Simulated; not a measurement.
**B₂H₂F₄: single-point calculation**

The run: single-point calculation of B₂H₂F₄. Method and program: RKS B3LYP-d3bj/def2-TZVPP.

Some settings of this run were made unusual or wrong on purpose. The geometry comes from this level: PBE0-D4/def2-SVP.

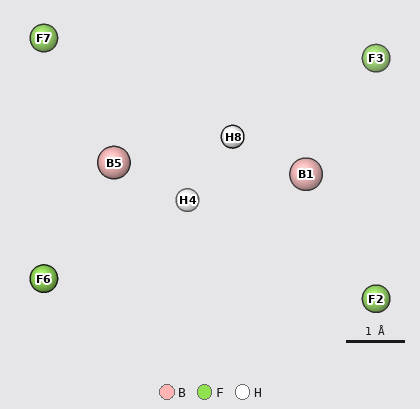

Fig. 1: The structure (ball-and-stick view, seen at a tilt; atoms are numbered from 1 in the order of the input).

Input file:
```yaml
crystal:
  periodic: [false, false, false]
  atoms:
    - {symbol: B, position_ang: [-1.067184, -0.282945, 1.296686]}
    - {symbol: F, position_ang: [-2.409800, -2.404489, 1.360107]}
    - {symbol: F, position_ang: [-1.281188, 1.425873, 3.124729]}
    - {symbol: H, position_ang: [1.416893, -0.867536, 0.976862]}
    - {symbol: B, position_ang: [1.067201, 0.282935, -1.296677]}
    - {symbol: F, position_ang: [1.281200, -1.425843, -3.124759]}
    - {symbol: F, position_ang: [2.409772, 2.404510, -1.360087]}
    - {symbol: H, position_ang: [-1.416894, 0.867495, -0.976863]}
basis:
  gaussian: {orbitals: def2-TZVPP, fitting: {mean_field: def2-universal-jkfit}, final_grid: {core_spheres: 5, valence_spheres: 4, degree: 11}}
hamiltonian: {xc: {name: B3LYP}, dispersion: d3bj}
```

Run as:
```bash
dft run in.yaml --threads 4 --pin off --events-out ev --progress --plain --max-ram 3916MiB
```

Log:
```
Functional definition: B3LYP
  name "B3LYP"
  cite "Stephens, Devlin, Chabalowski & Frisch, J. Phys. Chem. 98, 11623 (1994) doi:10.1021/j100096a001"
  cite "Becke, Phys. Rev. A 38, 3098 (1988) doi:10.1103/PhysRevA.38.3098"
  cite "Lee, Yang & Parr, Phys. Rev. B 37, 785 (1988) doi:10.1103/PhysRevB.37.785"
  cite "Vosko, Wilk & Nusair, Can. J. Phys. 58, 1200 (1980) doi:10.1139/p80-159"
  parameter a0 = 0.2
  parameter ax = 0.72
  parameter ac = 0.81
  exchange = (1 - a0 - ax)*slater_x + ax*b88_x + a0*exact_x
  correlation = (1 - ac)*vwn_rpa_c + ac*lyp_c
494 factors; integrals over basis functions are off by at most 1.6e0 eV
mean field evaluation 1: about -12201.2891 eV, gradient 1.1e2 eV
mean field evaluation 2: about -10847.1047 eV, gradient 5.3e2 eV
mean field evaluation 4: about -12221.3579 eV, gradient 6.9e1 eV
mean field evaluation 8: about -12221.3876 eV, gradient 6.9e1 eV
mean field evaluation 16: about -12232.6423 eV, gradient 5.1e0 eV
mean field evaluation 32: about -12232.6882 eV, gradient 3.9e0 eV
mean field evaluation 64: about -12231.7483 eV, gradient 2.0e0 eV
mean field evaluation 96: about -12232.3010 eV, gradient 2.6e0 eV
mean field -12232.75380807 eV, -449.5454107883 hartree, gradient 2.5e-5 eV, S^2 0.000000; 10 other end points of the search recorded, 0 dependent functions left out
reference -12232.75425679 eV, -449.5454272785 hartree; 24, 24 occupied and 190, 190 virtual orbitals, 494 factors
Total energy: -12232.98699845 eV, -449.5539803768 hartree
```

Outcome:

| quantity | value |
| --- | --- |
| outcome | converged |
| total energy | −12232.9870 eV |
| mean-field energy | −12232.7543 eV |
| dispersion energy | −0.2327 eV |
| SCF solution under orbital rotations | stable |
| hardware | 4 threads of Arm Neoverse V2, 23 GiB of memory available, shared host |
| wall time | 13 s (CPU time 47 s) |
| peak memory | 0.39 GiB |

What went wrong:

A setting was made wrong on purpose: the coordinates are scaled as if typed in the wrong unit. The run converged all the same; its numbers are those of the faulty input and shouldn't be used.
